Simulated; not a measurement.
# Ti on the Al site in Al₂O₃: how the atoms around it move

Ti on the Al site in Al₂O₃, a crystal with space group R3̄c: charge state −1, in a supercell of 80 atoms whose total spin moment was set to 2 μB. The atoms were relaxed with PBE.

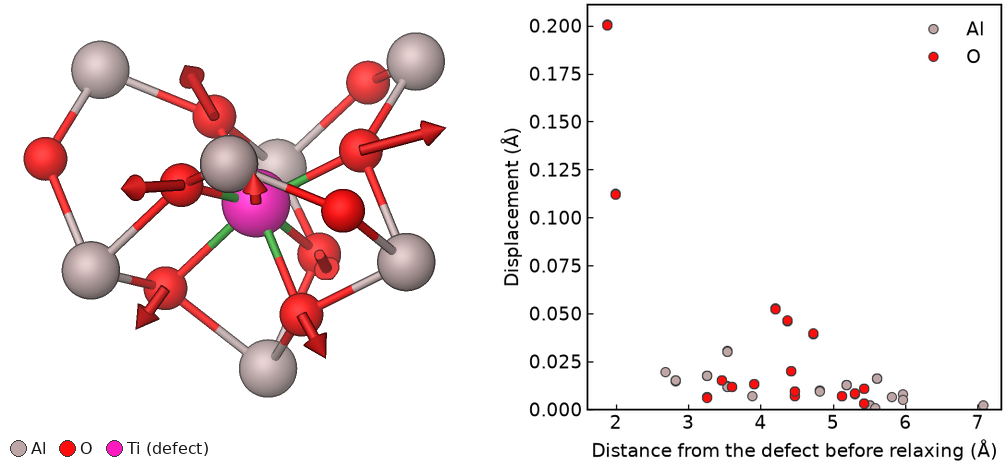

Left: the surroundings of the defect before relaxing, with arrows 7 times as long as the displacements. Right: how far each other atom moves.

The nearest neighbours of the Ti atom are six O. Their distance from it grows from 1.93 to 2.10 Å on average. The largest displacement of another atom is 0.20 Å; beyond 4.8 Å, half the shortest distance between a defect and its periodic image, no atom moves by more than 0.02 Å.

Measured cost: 2.1 min on 4 threads of Arm Neoverse V1, shared host (relaxation of atoms, PBE, spin-polarised, TiAl31O48, 80 atoms, charge -1, k-mesh 1×1×1, cutoff 420 eV).
